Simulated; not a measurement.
# ZnNi (Pm-3m): phonons along a line and the smearing, part 2 of 2

Wanted: frequencies of ZnNi (Pm-3m) solved wavevector by wavevector at several smearings. The first relaxation steps of the session are not shown, so no cell shown is the starting entry, unless a step says so.

DFT PBEsol, scalar-relativistic, plane waves, PAW.

So far. Step 2 (Relaxation): The largest force is now zero by symmetry and the largest stress component 0.037 GPa, small enough for phonons. Step 4 (Phonons along a line: Fermi–Dirac smearing of 0.25 eV): Against step 3 (now smearing width 0.25 eV), the free energy moves by -43.4 meV an atom. The relaxed cell has a = 2.841 Å (conventional setting).

### 5. Phonons along a line: Fermi–Dirac smearing of 0.04 eV

The smearing blurs the Fermi surface that screens the phonons; a Fermi–Dirac width is an electronic temperature.

input.yaml reads:

```yaml
crystal:
  lattice:
    - [2.8414137075, 0.0, 0.0]
    - [0.0, 2.8414137075, 0.0]
    - [0.0, 0.0, 2.8414137075]
  atoms:
    - { symbol: Zn, position: [0.5, 0.5, 0.5] }
    - { symbol: Ni, position: [0.0, 0.0, 0.0] }
kpoints:
  mp_grid: { grid: [20, 20, 20] }
hamiltonian:
  xc: pbesol
scf:
  occupations: { method: fermi_dirac, width: 0.04 }
output:
  eigenvalues: true
phonons:
  method: dfpt
  qpoints: [[0, 0, 0], [0.0, 0.25, 0.0], [0.0, 0.5, 0.0]]
```

Narrower smearing comes nearer the zero-temperature value but asks more of the mesh.

Command:

```
$ dft run input.yaml --threads 4 --pin off --max-ram 8192MiB --backend cpu --events-out ev --progress --plain --runs-dir out
```

Numbers of over 12 decimals in the logs are rounded to 6 here.

The log of the run:

```text
[...]
Crystal: 2 atoms, lattice volume = 22.941 Å³
Basis set: ecut = 420 eV, 461 PW (Γ), exchange–correlation on 40×40×40 points (8 copies of the dense FFT grid, shifted against one another)
Bands: 19, of which v1, the nominal top of the filled ones, is band 15 counted from 1 (14 counted from 0)
Symmetry: 48 space group operations
k-points: 286 of 8000
[...]
SCF iter   1: F=—  HF=-9086.412225 eV  |F-HF|=—  |Δ(HF+E_count)|=         —  Δρ=2.65e-2  dr2=1.01e-1  ethr=1.77e-3  ⟨swp⟩=5.4  Hψ=23965  notcnv=0
[...]
SCF iter   9: F=-9086.398943 eV  HF=-9086.398943 eV  |F-HF|=3.64e-12  |Δ(HF+E_count)|=  3.64e-12  Δρ=8.49e-9  dr2=6.53e-15  ethr=1.00e-12  ⟨swp⟩=5.5  Hψ=24064  notcnv=0
SCF 1 converged in 9 iterations: F = -9086.398943 eV  dr2 = 6.53e-15
[...]
SCF converged after 9 iterations
Free energy (F): -9086.398943 eV
[...]
Internal energy: -9086.391994 eV  (E = F + TS)
E sigma→0 (E₀):  -9086.395469 eV
Entropy (-TS):   -0.006950 eV (-3.475 meV/atom)
Fermi energy:    15.881233 eV
[...]
--- Band table (eV; the first three rows and the last of 286) ---
  k-point 0: bands = [... 11 lower, 13.5903, 14.9223, 14.9223, 14.9223, 23.2224, 23.2224, 23.2224, 28.8202]
  k-point 1: bands = [... 11 lower, 13.5937, 14.8970, 14.8970, 14.9199, 22.7793, 23.3059, 23.3059, 28.8389]
  k-point 2: bands = [... 11 lower, 13.6008, 14.8254, 14.8254, 14.9130, 21.7449, 23.5519, 23.5519, 28.8955]
  k-point 285: bands = [... 11 lower, 12.4422, 15.2723, 15.2723, 20.9457, 21.3777, 21.3777, 21.3777, 22.0028]
[...]
ASR residual: 3.875e-4 → 0.000e0 eV/Å²; symmetrization residual: 8.481e-7 eV/Å²
  ASR residual per site (eV/Å²): 1.49e-5 3.87e-4
  Γ frequencies (cm⁻¹): 0.00 0.00 0.00 251.78 251.78 251.78
[...]
--- Phonons (arbitrary-q DFPT): 3 explicit q-points ---
[...]
```

It took 2.2 min on 4 threads of Arm Neoverse V2, shared host; peak memory 3.1 GiB; 8.2 min of CPU time.

Each wavevector solved by linear response. The frequency by |q| along the line:

```
|q| along the line (Å⁻¹)  mode 1 = mode 2 (cm⁻¹)  mode 3 (cm⁻¹)  mode 4 (cm⁻¹)  mode 5 (cm⁻¹)  mode 6 (cm⁻¹)
                   0.000                       0              0            252            252            252
                   0.553                     104            124            234            234            242
                   1.106                     179            190            190            202            215
```

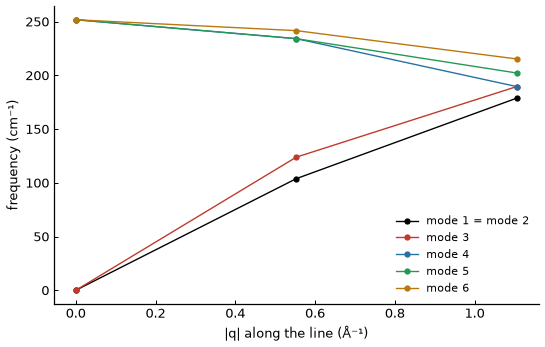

Frequency, plotted against |q| along the line.

Against step 3 (now smearing width 0.04 eV), the free energy moves by +8.0 meV an atom.

### 6. Phonons along a line: Methfessel–Paxton smearing of 0.2 eV

Each wavevector is solved by itself, so no interpolation smooths a dip of the branch.

Edit input.yaml of step 5 so:

```diff
@@ -13,3 +13,3 @@
 scf:
-  occupations: { method: fermi_dirac, width: 0.04 }
+  occupations: { method: methfessel_paxton, width: 0.2 }
 output:
```

The log of the run:

```text
[...]
Crystal: 2 atoms, lattice volume = 22.941 Å³
Basis set: ecut = 420 eV, 461 PW (Γ), exchange–correlation on 40×40×40 points (8 copies of the dense FFT grid, shifted against one another)
Bands: 19, of which v1, the nominal top of the filled ones, is band 15 counted from 1 (14 counted from 0)
Symmetry: 48 space group operations
k-points: 286 of 8000
[...]
SCF iter   1: F=—  HF=-9086.409909 eV  |F-HF|=—  |Δ(HF+E_count)|=         —  Δρ=2.66e-2  dr2=1.02e-1  ethr=1.77e-3  ⟨swp⟩=4.8  Hψ=23341  notcnv=0
[...]
SCF iter   9: F=-9086.396450 eV  HF=-9086.396450 eV  |F-HF|=0.00e0  |Δ(HF+E_count)|=    0.00e0  S|Δr|=    0.00e0  Δρ=1.33e-8  dr2=1.43e-14  ethr=1.00e-12  ⟨swp⟩=5.0  Hψ=22405  notcnv=0
SCF 1 converged in 9 iterations: F = -9086.396450 eV  dr2 = 1.43e-14
[...]
SCF converged after 9 iterations
Stability not checked: this state was not tested for a lower state beside it, because cold or Methfessel-Paxton smearing, or corrected tetrahedra, fill the levels in a way that the test cannot read (fill_not_monotonic; see scf.lower_state_search)
Free energy (F): -9086.396450 eV
[...]
Internal energy: -9086.393068 eV  (E = F + TS)
E sigma→0 (E₀):  -9086.395605 eV
Entropy (-TS):   -0.003382 eV (-1.691 meV/atom)
Fermi energy:    15.884559 eV
[...]
--- Band table (eV; the first three rows and the last of 286) ---
  k-point 0: bands = [... 11 lower, 13.5895, 14.9217, 14.9217, 14.9217, 23.2224, 23.2224, 23.2224, 28.8200]
  k-point 1: bands = [... 11 lower, 13.5929, 14.8964, 14.8964, 14.9193, 22.7793, 23.3059, 23.3059, 28.8387]
  k-point 2: bands = [... 11 lower, 13.6000, 14.8248, 14.8248, 14.9124, 21.7449, 23.5519, 23.5519, 28.8954]
  k-point 285: bands = [... 11 lower, 12.4418, 15.2712, 15.2712, 20.9460, 21.3777, 21.3777, 21.3777, 22.0026]
[...]
ASR residual: 3.458e-5 → 0.000e0 eV/Å²; symmetrization residual: 1.490e-6 eV/Å²
  ASR residual per site (eV/Å²): 1.79e-5 3.46e-5
  Γ frequencies (cm⁻¹): 0.00 0.00 0.00 251.72 251.72 251.72
[...]
--- Phonons (arbitrary-q DFPT): 3 explicit q-points ---
[...]
```

Elapsed: 2.2 min, on 4 threads; peak memory 3.1 GiB.

Each wavevector solved by linear response. Frequency against |q| along the line:

```
|q| along the line (Å⁻¹)  mode 1 = mode 2 (cm⁻¹)  mode 3 (cm⁻¹)  mode 4 (cm⁻¹)  mode 5 (cm⁻¹)  mode 6 (cm⁻¹)
                   0.000                       0              0            252            252            252
                   0.553                     104            124            234            234            242
                   1.106                     179            190            190            202            216
```

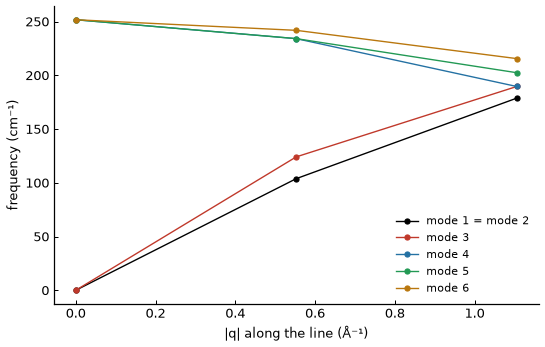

Frequency, plotted against |q| along the line.

Against step 3 (now occupations Methfessel-Paxton and smearing width 0.2 eV), the free energy moves by +9.3 meV an atom.

### 7. Smearing and the soft branch

The lowest frequency by |q| along the line:

```
|q| along the line (Å⁻¹)  fermi dirac 0.1 eV, k 20x20x20 (cm⁻¹)  fermi dirac 0.25 eV, k 20x20x20 (cm⁻¹)  fermi dirac 0.04 eV, k 20x20x20 (cm⁻¹)  methfessel paxton 0.2 eV, k 20x20x20 (cm⁻¹)
                   0.000                                      0                                       0                                       0                                            0
                   0.553                                    104                                     104                                     104                                          104
                   1.106                                    179                                     179                                     179                                          179
```

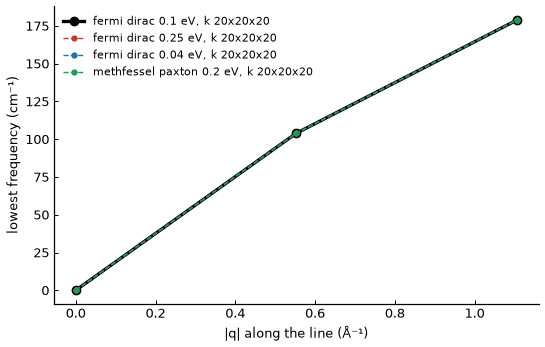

Lowest frequency, plotted against |q| along the line.

### 8. Outcome

```
phonon run of the rows without a label of their own              : PBEsol, k 20×20×20
lowest branch at the last solved point, Fermi–Dirac 0.1 eV       : 179 cm⁻¹ at |q| = 1.11 Å⁻¹
lowest branch at the last solved point, Fermi–Dirac 0.25 eV      : 179 cm⁻¹ at |q| = 1.11 Å⁻¹
lowest branch at the last solved point, Fermi–Dirac 0.04 eV      : 179 cm⁻¹ at |q| = 1.11 Å⁻¹
lowest branch at the last solved point, Methfessel–Paxton 0.2 eV : 179 cm⁻¹ at |q| = 1.11 Å⁻¹
```

In words: No branch softens by more than 4 % of the top frequency as the smearing narrows, so no anomaly that hangs on the smearing shows at these points. The line holds 3 wavevectors, so a narrow dip between them would be missed. Between Fermi–Dirac 0.25 eV and Fermi–Dirac 0.04 eV the largest change, with modes counted by rank of frequency, is in mode 5 at |q| = 1.11 Å⁻¹, from 201 to 202 cm⁻¹; the branches hardly feel the smearing. Where branches cross, a count by rank can hide a softening. At the narrowest width the k mesh may not resolve the Fermi surface, so part of the change can be mesh noise.

[Logs are printed without paths, hosts, clocks, repeated set-up lines and the standing remarks that a program may print on its own settings, such as how far it seeks lower states.]

[Hosts, paths, dates, database ids (printed as entryN), source tags and the programs' standing remarks are cut or masked in the printed files.]
